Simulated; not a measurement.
The system is CeO2, space group Fm-3m.

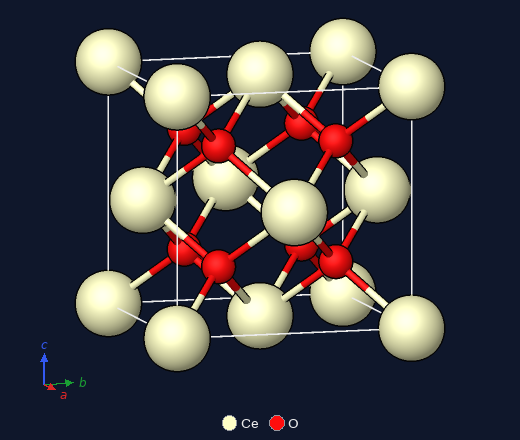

The structure (cerium light yellow, oxygen red). Some periodic images of atoms are drawn too.

The structure is cubic, space group Fm-3m (No. 225). Conventional cell: a = 5.399 Å, b = 5.399 Å, c = 5.399 Å, α = 90.00°, β = 90.00°, γ = 90.00°. Nearest to Ce lie 8 O at 2.34 Å. Nearest to O lie 4 Ce at 2.34 Å. Farther neighbours and most contacts between anions are not listed.

```
Ce O
1.0
     0.00000    2.69929    2.69929
     2.69929    0.00000    2.69929
     2.69929    2.69929    0.00000
Ce O
1 2
Direct
  0.00000 0.00000 0.00000
  0.25000 0.25000 0.25000
  0.75000 0.75000 0.75000
```

Level of theory: DFT PBEsol, scalar-relativistic, plane waves, PAW; PAW set soft_1. Run with cutoff 420 eV, 8×8×8 k-mesh, fixed occupations, search for lower states off, third order supercell 2×2×2, pair cutoff 2.849 Å, distances inside cutoff 2, atoms in the supercell 24, q-mesh of the transport sums 11×11×11, isotopes natural, dipole term asked on, 2×2×2 supercell, PAW set soft 1. The conductivities include the coherence part between close branches; the shares for grains, isotopes, branches and paths are of the relaxation-time populations alone. Cubic couplings among atoms farther apart than the pair cutoff are dropped, and neither the cutoff nor the q-mesh was shown to be converged here.

Phonopy on the run's constants, 19x19x19 mesh, Gaussian sigma 4.3 cm⁻¹.

Give the modes against wavenumber at this level of theory.

The top quarter of the spectrum is 98 % motion of O, the lightest element. Distinct peaks of the modes (Ce) stand at 128 and 200 cm⁻¹; the one at 128 cm⁻¹ is strongest.

The modes has structure finer than the step of the table below, so its rows give means over 50 cm⁻¹, whole bins alone (the curve runs from -10 to 598 cm⁻¹). Peaks (cm⁻¹: height): Ce 127.7: 0.0464, 200.4: 0.0235; O 265.4: 0.0216, 437.5: 0.0295, 510.2: 0.0267.

The modes by wavenumber; means over each step; values in 1/cm⁻¹/cell:

```
wavenumber (cm⁻¹)       Ce        O
               50  0.00161   2.8e-4
              100   0.0163   9.9e-4
              150   0.0206  0.00107
              200   0.0149  0.00728
              250  0.00446   0.0182
              300   8.0e-4   0.0173
              350   2.5e-4   0.0147
              400   8.4e-5   0.0176
              450   1.9e-4   0.0214
              500   4.0e-4   0.0128
              550   3.3e-4  0.00830
```

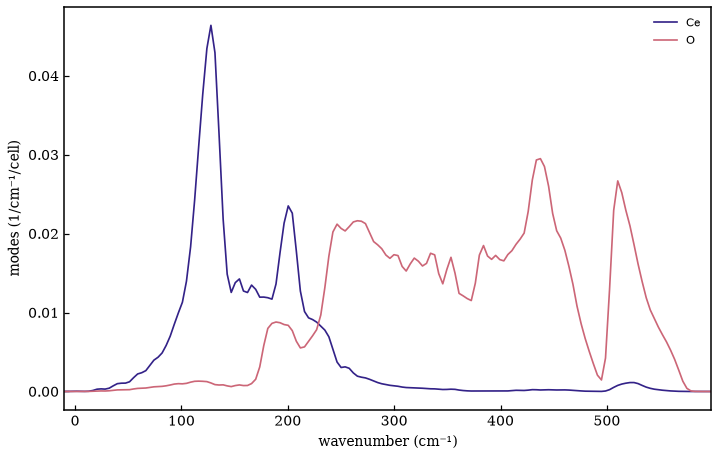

Modes against wavenumber.

Wall times in the study that this comes from, which may hold more runs than are used here (PBEsol, CeO2, cutoff 420 eV), all on 1 × NVIDIA GB200 (shared by up to 2 runs) with 18 threads of Arm Neoverse V2, shared host:

| run | atoms | k-mesh | q-mesh | supercell | third-order supercell | dense mesh | wall time |
| --- | --- | --- | --- | --- | --- | --- | --- |
| SCF | 3 | 6×6×6 | – | – | – | – | 0.83 s |
| cell relaxation | 3 | 10×10×10 | – | – | – | – | 2.3 s |
| cell relaxation | 3 | 12×12×12 | – | – | – | – | 2.4 s |
| finite-displacement phonons and thermal conductivity (altered settings) | 3 in the unit cell | 8×8×8 | – | 2×2×2 | 2×2×2 | 11×11×11 | 30 s |
| finite-displacement phonons and thermal conductivity | 3 in the unit cell | 12×12×12 | 6×6×6 | – | 3×3×3 | 19×19×19 | 5.5 min |

[Logs are printed without paths, hosts, clocks, repeated set-up lines and the standing remarks that a program may print on its own settings, such as how far it seeks lower states.]

[Hosts, paths, dates, database ids (printed as entryN), source tags and the programs' standing remarks are cut or masked in the printed files.]

[A step with changed settings may run another functional than the one named; its input shows which.]
